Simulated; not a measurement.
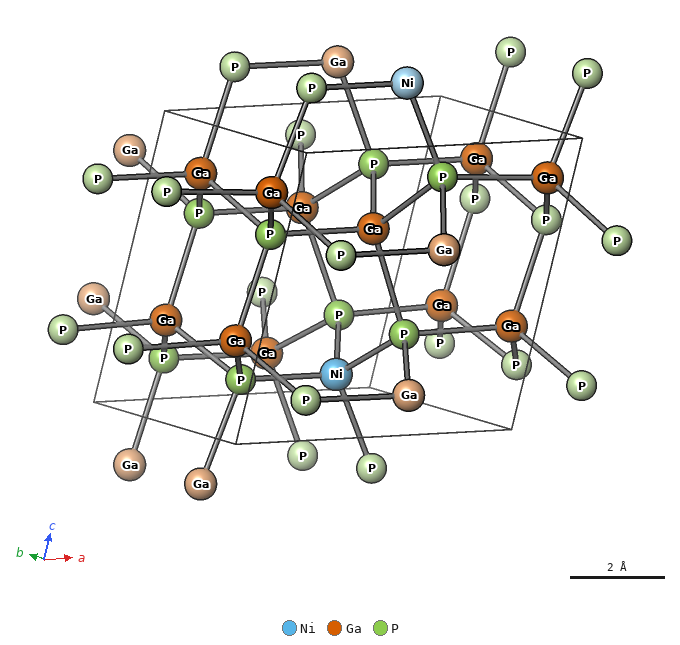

**Figure 1.** The input geometry (ball-and-stick view of the cell of the calculation, seen slightly off an axis; neighbours outside the cell are drawn fainter).

**Geometry relaxation of Ga$_{7}$NiP$_{8}$ (charge +1) (part 1 of 2)**

Ga$_{7}$NiP$_{8}$ (defect cell, 16 atoms in the cell, total charge +1), computed with DFT PBE, scalar-relativistic, plane waves, PAW, spin-polarised.

The structure derives from a Materials Project entry. It belongs to a series of runs on one base structure; here: Ni on a Ga site (b), charge +1, atoms relaxed at the host's cell, started again with a moment of 2 μB.

The program's output:
```
Engine: dft, aarch64-unknown-linux-gnu
Pseudopotentials: kind: paw
Pseudopotential: Ni, paw, valence charge 18, recommended cutoff 420 eV (normal), Ni.paw
Pseudopotential: Ga, paw, valence charge 13, recommended cutoff 420 eV (normal), Ga.paw
Pseudopotential: P, paw, valence charge 5, recommended cutoff 420 eV (normal), P.paw
Functional definition: PBE
  parameter kappa = 0.804
  parameter beta = 0.06672455060314922
  exchange = pbe_x(kappa = kappa, mu = beta*pi^2/3)
  correlation = pbe_c(beta = beta)
Crystal: 16 atoms, lattice volume = 333.626 Å³
Basis set: ecut = 420 eV, 6459 PW (Γ), exchange–correlation on 90×108×108 points (8 copies of the dense FFT grid, shifted against one another)
Bands: 91, of which v1, the nominal top of the filled ones, is band 74 counted from 1 (73 counted from 0)
Symmetry: 6 space group operations
Space group: P3m1 (ITA 156), of the structure as read, at distance tolerance 6.9e-5 Å
Magnetic group: BNS 156.49 (UNI 1279), of the structure as read, at distance tolerance 6.9e-5 Å
k-points: 4 of 8
Non-local potential: Ni, projectors of the file, l = 0: 3, l = 1: 2, l = 2: 3, l = 3: 1
Non-local potential: Ga, projectors of the file, l = 0: 2, l = 1: 2, l = 2: 3, l = 3: 1
Non-local potential: P, projectors of the file, l = 0: 2, l = 1: 2, l = 2: 2
PAW form: soft (Blöchl's): semilocal exchange-correlation on the pseudo side does not see the compensation charge
PAW one-centre angular grid: Ni, 590 points (default); XC on 64 Gauss nodes
PAW one-centre angular grid: Ga, 590 points (default); XC on 64 Gauss nodes
PAW one-centre angular grid: P, 110 points (default); XC on 64 Gauss nodes
Initial density: superposition of atomic densities (chi_scale 0.1, normalization cell)
Starting moments: Σ|m| = 2 μB on 1 of 16 sites
Initial wavefunctions: pseudopotential atomic-orbital guess
Functional: x = pbe(κ = 0.804, μ = 0.2195149727645171), c = pbe(β = 0.06672455060314922)
SCF iter   1: F=—  HF=-38377.050579 eV  |F-HF|=—  |Δ(HF+E_count)|=         —  Δρ=4.06e-2 (↑2.41e-2 ↓4.06e-2)  dr2=8.38e0  dr2_m=1.16e0  M=1.285 μB ∫|m|=1.392 μB  β_m=0.30  ethr=3.10e-3  ⟨swp⟩=7.6  Hψ=2957  notcnv=0  defer=1
Mixer restart at iter 1: flushing history
preconditioner: auto → Resta (q_TF=auto, 2.383 Å⁻¹)  ε∞=4.4  [insulator: Δε(μ)=0.024 eV  Ē_g=13.024 eV  σ=0.010 eV  W_gap=0.91  n_scr=70 (ndim 8)  ℏωp=24.1 eV  f_vac=0.000  D(μ)=10.90/eV (n_scr^D=70)  ε∞_Penn≈4.4]
spin=Collinear: Resta preconditioning applied to the charge; magnetization (m = ρ↑ − ρ↓) channel mixes plain (no charge-response kernel on spin).
SCF iter   2: F=—  HF=-38377.400997 eV  |F-HF|=—  |Δ(HF+E_count)|=   3.50e-1  Δρ=2.30e-2 (↑2.24e-2 ↓2.30e-2)  dr2=3.13e0  dr2_m=6.85e-1  M=1.250 μB ∫|m|=1.388 μB  β_m=0.51  ethr=3.10e-3  ⟨swp⟩=3.0  Hψ=1109  notcnv=0  defer=67
SCF iter   3: F=—  HF=-38377.487483 eV  |F-HF|=—  |Δ(HF+E_count)|=   8.65e-2  Δρ=4.19e-2 (↑8.47e-3 ↓4.19e-2)  dr2=7.22e0  dr2_m=9.60e-1  M=0.500 μB ∫|m|=0.847 μB  β_m=0.42  ethr=2.12e-3  ⟨swp⟩=2.1  Hψ=1490  notcnv=0  defer=71
SCF iter   4: F=—  HF=-38377.751418 eV  |F-HF|=—  |Δ(HF+E_count)|=   2.64e-1  Δρ=1.32e-2 (↑1.32e-2 ↓9.77e-3)  dr2=1.74e-1  dr2_m=3.61e-1  M=0.500 μB ∫|m|=0.779 μB  β_m=0.71  ethr=2.12e-3  ⟨swp⟩=3.5  Hψ=1498  notcnv=0  defer=69
SCF iter   5: F=—  HF=-38377.941120 eV  |F-HF|=—  |Δ(HF+E_count)|=         —  Δρ=1.66e-2 (↑9.71e-3 ↓1.66e-2)  dr2=2.28e-1  dr2_m=5.17e-1  M=0.250 μB ∫|m|=0.394 μB  β_m=0.71  ethr=1.18e-4  ⟨swp⟩=3.2  Hψ=1559  notcnv=0  defer=68
Mixer restart at iter 5: flushing history
SCF iter   6: F=—  HF=-38378.008348 eV  |F-HF|=—  |Δ(HF+E_count)|=   6.72e-2  Δρ=1.39e-2 (↑1.39e-2 ↓4.06e-3)  dr2=7.10e-1  dr2_m=8.23e-2  M=0.250 μB ∫|m|=0.336 μB  β_m=0.74  ethr=1.18e-4  ⟨swp⟩=4.2  Hψ=1600  notcnv=0  defer=68
SCF iter   7: F=—  HF=-38378.233824 eV  |F-HF|=—  |Δ(HF+E_count)|=   2.25e-1  Δρ=1.93e-2 (↑1.26e-2 ↓1.93e-2)  dr2=2.44e0  dr2_m=3.46e-2  M=0.250 μB ∫|m|=0.302 μB  β_m=0.51  ethr=1.18e-4  ⟨swp⟩=5.0  Hψ=1994  notcnv=0  defer=68  recentre
SCF iter   8: F=—  HF=-38377.923554 eV  |F-HF|=—  |Δ(HF+E_count)|=   3.10e-1  Δρ=1.09e-3 (↑1.09e-3 ↓3.14e-4)  dr2=3.32e-3  dr2_m=1.19e-3  M=0.250 μB ∫|m|=0.285 μB  β_m=0.59  ethr=1.18e-4  ⟨swp⟩=4.2  Hψ=1730  notcnv=0  defer=68
SCF iter   9: F=—  HF=-38377.924292 eV  |F-HF|=—  |Δ(HF+E_count)|=   7.39e-4  Δρ=1.70e-4 (↑1.70e-4 ↓1.62e-4)  dr2=2.53e-4  dr2_m=3.25e-5  M=0.250 μB ∫|m|=0.276 μB  β_m=0.69  ethr=2.24e-6  ⟨swp⟩=2.1  Hψ=1256  notcnv=0  defer=68
SCF iter  10: F=—  HF=-38377.924542 eV  |F-HF|=—  |Δ(HF+E_count)|=   2.50e-4  Δρ=7.20e-5 (↑6.96e-5 ↓7.20e-5)  dr2=5.80e-5  dr2_m=1.70e-6  M=0.250 μB ∫|m|=0.274 μB  β_m=0.64  ethr=1.71e-7  ⟨swp⟩=2.1  Hψ=1347  notcnv=0  defer=68
SCF iter  11: F=—  HF=-38377.924578 eV  |F-HF|=—  |Δ(HF+E_count)|=   3.62e-5  Δρ=4.69e-5 (↑4.69e-5 ↓3.47e-5)  dr2=2.18e-5  dr2_m=2.28e-7  M=0.250 μB ∫|m|=0.273 μB  β_m=0.77  ethr=3.92e-8  ⟨swp⟩=2.0  Hψ=1287  notcnv=0  defer=68
SCF iter  12: F=—  HF=-38377.924595 eV  |F-HF|=—  |Δ(HF+E_count)|=   1.65e-5  Δρ=1.08e-5 (↑6.49e-6 ↓1.08e-5)  dr2=9.66e-7  dr2_m=4.61e-8  M=0.250 μB ∫|m|=0.273 μB  β_m=0.82  ethr=1.48e-8  ⟨swp⟩=2.0  Hψ=1003  notcnv=0  defer=68
SCF iter  13: F=-38377.924593 eV  HF=-38377.924596 eV  |F-HF|=3.21e-6  |Δ(HF+E_count)|=   1.54e-6  Δρ=1.92e-5 (↑1.67e-5 ↓1.92e-5)  dr2=3.51e-6  dr2_m=8.90e-9  M=0.250 μB ∫|m|=0.273 μB  ethr=6.53e-10  ⟨swp⟩=17.2  Hψ=6556  notcnv=0
SCF 1 converged in 13 iterations: F = -38377.924593 eV  dr2 = 3.51e-6
  greatest PAW one-centre occupation: 1.000 electrons in one spin orbital (limit 2), on the Ni atom at site 0 (counted from 0), in its partial waves of l = 1
relax step   1: F+E_penalty+E_count = -38377.92459291 eV  Δ(F+E_penalty+E_count) = +0.000e0 eV  max|allowed force component| = 1.683e-2 eV/Å  Δτ_max = 0.0000 Å  (13 SCF iters, dr2 threshold 1.56e-5 eV, accepted)
Initial density: handed on by an earlier stage of this run
Starting moments: Σ|m| = 2 μB on 1 of 16 sites; this step starts from the density that it was given
Initial wavefunctions: those handed on with the density
iter 1 solved again at ethr=2.81e-10 eV; its pass at ethr=3.10e-3 eV (dr2=4.16e-7 eV) is discarded
SCF iter   1: F=—  HF=-38377.924596 eV  |F-HF|=—  |Δ(HF+E_count)|=         —  Δρ=7.95e-6 (↑6.11e-6 ↓7.95e-6)  dr2=4.15e-7  dr2_m=6.84e-9  M=0.250 μB ∫|m|=0.273 μB  β_m=0.65  ethr=2.81e-10  ⟨swp⟩=1.0  Hψ=1744  notcnv=0
preconditioner: auto → Resta (q_TF=auto, 2.383 Å⁻¹)  ε∞=4.5  [insulator: Δε(μ)=0.042 eV  Ē_g=12.853 eV  σ=0.010 eV  W_gap=0.67  n_scr=70 (ndim 8)  ℏωp=24.1 eV  f_vac=0.028  D(μ)=19.28/eV (n_scr^D=186)  ε∞_Penn≈4.5]
spin=Collinear: Resta preconditioning applied to the charge; magnetization (m = ρ↑ − ρ↓) channel mixes plain (no charge-response kernel on spin).
SCF iter   2: F=—  HF=-38377.924596 eV  |F-HF|=—  |Δ(HF+E_count)|=   1.22e-7  Δρ=7.69e-6 (↑7.69e-6 ↓6.33e-6)  dr2=3.81e-7  dr2_m=2.48e-9  M=0.250 μB ∫|m|=0.273 μB  β_m=0.30  ethr=2.80e-10  ⟨swp⟩=2.0  Hψ=1319  notcnv=0
SCF iter   3: F=—  HF=-38377.924596 eV  |F-HF|=—  |Δ(HF+E_count)|=   1.33e-7  Δρ=1.91e-6 (↑1.07e-6 ↓1.91e-6)  dr2=2.31e-8  dr2_m=2.96e-9  M=0.250 μB ∫|m|=0.273 μB  β_m=0.56  ethr=2.58e-10  ⟨swp⟩=2.0  Hψ=1319  notcnv=0
iter 4 did not close the SCF: its close was put off for a magnetic moment that had not settled (scf_convergence_deferred on its scf_iter line)
SCF iter   4: F=-38377.924596 eV  HF=-38377.924596 eV  |F-HF|=1.83e-9  |Δ(HF+E_count)|=   3.78e-8  Δρ=8.20e-7 (↑8.20e-7 ↓4.37e-7)  dr2=4.58e-9  dr2_m=1.96e-10  M=0.250 μB ∫|m|=0.273 μB  β_m=0.58  ethr=1.56e-11  ⟨swp⟩=6.5  Hψ=4362  notcnv=0
SCF iter   5: F=-38377.924596 eV  HF=-38377.924596 eV  |F-HF|=1.48e-9  |Δ(HF+E_count)|=   4.32e-9  Δρ=6.13e-7 (↑6.13e-7 ↓4.59e-7)  dr2=3.14e-9  dr2_m=2.67e-11  M=0.250 μB ∫|m|=0.273 μB  ethr=3.10e-12  ⟨swp⟩=5.4  Hψ=4010  notcnv=0
SCF 2 converged in 5 iterations: F = -38377.924596 eV  dr2 = 3.14e-9
relax step   2: F+E_penalty+E_count = -38377.92459597 eV  Δ(F+E_penalty+E_count) = -3.059e-6 eV  max|allowed force component| = 1.681e-2 eV/Å  Δτ_max = 0.0000 Å  (5 SCF iters, accepted)
```

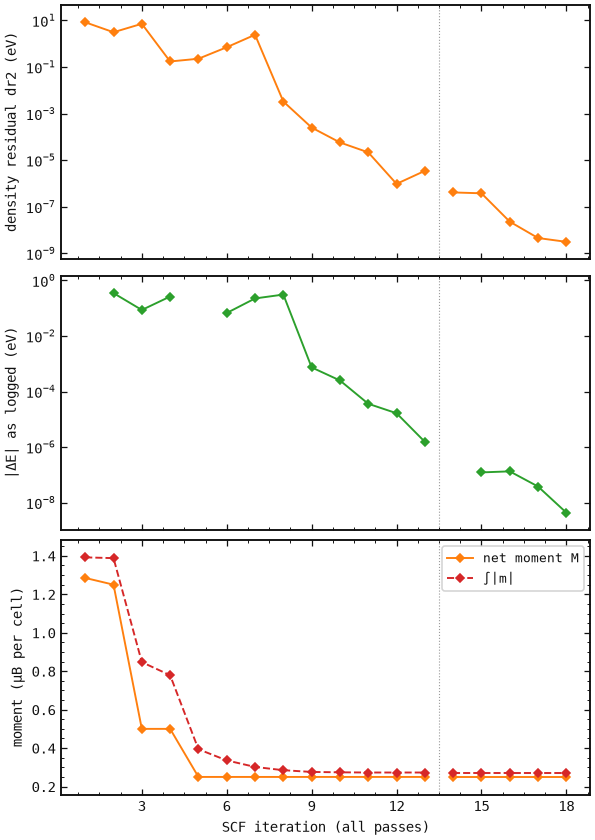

**Figure 2.** Convergence of the self-consistent field: density residual dr2, size of the energy change and magnetic moment against the SCF iteration. The dotted lines part the SCF passes of the relaxation: geometry steps, rejected trials and re-solves on a re-selected basis. The passes take 13 and 5 iterations. The net moment goes from 1.3 to 0.2 μB per cell.

```
SCF converged after 5 iterations
Magnetization: 0.2500 μB (74.1250 up, 73.8750 down)
Absolute magnetization: 0.2740 μB (∫|ρ↑−ρ↓|, with the PAW one-centre terms)
Spin contamination: 0.0002 ħ² per cell (⟨S²⟩ above its minimum at these occupations)
Per-site moments (μB) at R_I (Å): [(0.016796309662530644, 0.9131446609393833), (0.003365652656280342, 0.9834569538510217), (0.003365652656280728, 0.9834569538510217), (0.003365652656280488, 0.9834569538510217), (0.001361917286169466, 0.9851687215116902), (0.0013619172861695928, 0.9851687215116902), (0.0013619172861693359, 0.9851687215116905), (0.003989163486711548, 0.9835023749669973), (0.004006464040676461, 0.9131446609393833), (0.015989790911998387, 0.9834569538510217), (0.015989790911998415, 0.9834569538510217), (0.015989790911998376, 0.9834569538510217), (0.010057284336495942, 0.914597256884336), (0.010057284336495938, 0.9145972568843366), (0.01005728433649605, 0.9145972568843369), (0.03176540607182737, 0.9835023749669973)]
Free energy (F): -38377.924596 eV
Harris-Foulkes:  -38377.924596 eV  (|F-HF|=1.48e-9)
Internal energy: -38377.923632 eV  (E = F + TS)
E sigma→0 (E₀):  -38377.924114 eV
Entropy (-TS):   -0.000964 eV (-0.060 meV/atom)
Fermi energy:    6.283801 eV
--- Per-component energies (eV) ---
  E_band       = -944.878667
  E_kinetic    = 1629.108142
  E_local      = -20987.639217  (includes V_loc(G=0)·N_el)
  E_nonlocal   = 3874.622094
  E_hartree    = 9492.306706
  E_xc         = -1044.013771
  E_vxc        = -979.993606  (∫ρ·V_xc dr)
  E_paw        = -20106.694677  (= ΣΔE_a)
  E_vpaw       = -3465.583121  (= ΣTr[D̂ρ^β])
  E_aug_tail   = -0.000221  (compensation charges beyond the density's cutoff)
  E_ewald      = -11235.612688
  E_smearing   = -0.000964  (= −TS)
  E_closure    = 0.000000  (closes the sum)
  E_deformation_potential = 13.066291  (in the stress; not in F)
  Σ components = -38377.924596   (vs F -38377.924596, Δ=0.00e0)
--- Forces (eV/Å), atoms counted from 1 ---
  atom   1  Ni     0.00000000    -0.00000000    -0.01111949
  atom   2  Ga    -0.00489159    -0.00282416    -0.00030945
  atom   3  Ga     0.00000000     0.00564832    -0.00030945
  atom   4  Ga     0.00489159    -0.00282416    -0.00030945
  atom   5  Ga     0.00262440    -0.00151520    -0.00531954
  atom   6  Ga     0.00000000     0.00303039    -0.00531954
  atom   7  Ga    -0.00262440    -0.00151520    -0.00531954
  atom   8  Ga     0.00000000    -0.00000000    -0.01260843
  atom   9  P      0.00000000     0.00000000     0.01681249
  atom  10  P      0.00050490     0.00029151     0.00437277
  atom  11  P      0.00000000    -0.00058301     0.00437277
  atom  12  P     -0.00050490     0.00029151     0.00437277
  atom  13  P      0.00016433    -0.00009488     0.00234636
  atom  14  P     -0.00000000     0.00018975     0.00234636
  atom  15  P     -0.00016433    -0.00009488     0.00234636
  atom  16  P      0.00000000    -0.00000000     0.00364416
  max |Σ_I F_I| component: 8.65e-7 eV/Å
--- Charged-cell corrections in eV (Makov–Payne, q = +1.000 e, ε = [12.175, 12.175, 12.962]) ---
  F (periodic)     = -38377.924596  (uncorrected; the corrections below are reported, never added to it)
  E_corr1          = +0.237084  (monopole, q²α_M/2ε̄L, of the cell on which ε is isotropic)
  F Makov-Payne    = -38377.687512  (F + E_corr1; no measured alignment; for a localised charge, not one spread in a band: unchecked)
  no potential alignment in this run, which stands beside a crystal: run the host's input off dft write-host-input, and read the two finished runs by dft place-levels (neither reads a slab, a wire or a sheet, whose cell leaves a vacuum)
--- Band table (eV; the first three rows and the last of 8) ---
  k-point 0 ↑: bands = ["-96.9184", "-57.3356", "-57.3356", "-57.2482", "-7.9375", "-7.8972", "-7.8972", "-7.8910", "-7.8683", "-7.8683", "-7.8370", "-7.8370", "-7.8260", "-7.8131", "-7.7919", "-7.7866", "-7.7866", "-7.7851", "-7.7781", "-7.7781", "-7.7747", "-7.7747", "-7.7640", "-7.7482", "-7.7482", "-7.7353", "-7.7325", "-7.7325", "-7.7222", "-7.7222", "-7.7146", "-7.6916", "-7.6916", "-7.6845", "-7.6740", "-7.6740", "-7.6659", "-7.6575", "-7.6575", "-5.4612", "-3.6872", "-3.6872", "-3.6685", "-3.5457", "-2.8440", "-2.8440", "-2.7729", "0.2202", "0.2202", "0.2346", "0.6830", "1.2105", "1.2105", "2.1099", "2.8488", "2.8488", "2.9454", "3.6751", "3.6751", "3.7954", "3.9306", "3.9306", "4.2165", "4.4486", "4.4486", "4.9216", "4.9216", "5.0792", "5.6561", "5.9088", "5.9088", "6.1764", "6.1764", "7.2453", "7.5029", "7.5029", "8.2453", "8.4734", "8.5317", "8.5317", "8.8800", "9.5326", "9.5326", "10.5289", "10.6308", "10.6308", "10.8039", "10.8039", "10.9560", "11.1595", "11.5374"]
  k-point 1 ↑: bands = ["-96.9184", "-57.3356", "-57.3356", "-57.2482", "-7.9286", "-7.8925", "-7.8909", "-7.8907", "-7.8670", "-7.8667", "-7.8471", "-7.8326", "-7.8197", "-7.8170", "-7.7872", "-7.7845", "-7.7832", "-7.7799", "-7.7791", "-7.7787", "-7.7757", "-7.7734", "-7.7700", "-7.7483", "-7.7443", "-7.7382", "-7.7376", "-7.7361", "-7.7290", "-7.7245", "-7.7195", "-7.6868", "-7.6861", "-7.6805", "-7.6784", "-7.6741", "-7.6710", "-7.6656", "-7.6638", "-4.8564", "-4.7731", "-3.7816", "-3.7230", "-3.1675", "-3.1190", "-2.7611", "-2.7182", "0.4236", "0.4268", "0.5230", "0.9755", "1.5823", "2.1322", "2.8078", "2.8088", "2.9938", "3.1131", "3.1140", "3.1806", "3.2796", "3.8119", "3.8500", "3.9551", "4.0085", "4.2631", "4.6315", "4.6394", "4.8459", "5.1204", "5.2515", "5.4433", "5.7612", "5.9104", "6.2808", "6.8198", "7.0855", "8.9571", "9.0795", "9.7799", "9.7907", "9.8571", "9.8992", "10.7018", "10.9837", "11.0249", "11.2248", "11.2845", "11.4398", "11.4673", "11.6732", "11.7119"]
```

Cost: a run of the PBE relaxation behind this (16 atoms in its input) took 15 s of wall time on 4 threads of Arm Neoverse V1, with a peak memory of 1 GiB. Launch command: `dft run input.yaml --threads 4 --pin off --max-ram 10240MiB --backend cpu --events-out ev --progress --plain --runs-dir out`. The machine was shared, and the program was a development build.
